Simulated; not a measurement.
# Lu: reflectivity from infrared to ultraviolet

Lu, hexagonal, space group P6₃/mmc (No. 194), with a = 3.503 Å and c = 5.551 Å. The response was computed with r²SCAN, from independent transitions between the bands, on a mesh of 12 × 12 × 6 k-points. The carriers enter as a Drude term with a damping of 0.10 eV, which is set by hand. The field points across the optic axis.

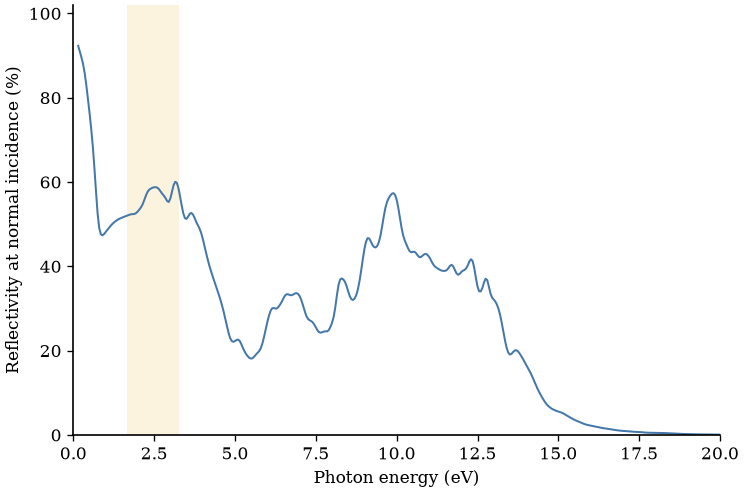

At 0.5 eV the metal reflects 76 % of the light. Within the visible range (shaded) the value runs between 52 and 60 %. The carriers alone would have a plasma energy of 3.3 eV; transitions between bands shape the curve as well.

Local fields are left out.

Run time: 55 s on 4 threads of Intel Xeon Platinum 8488C (Sapphire Rapids), shared host (SCF and optical response, r2SCAN, Lu, 2 atoms, k-mesh 10×10×6, cutoff 500 eV, dense mesh 12×12×6).
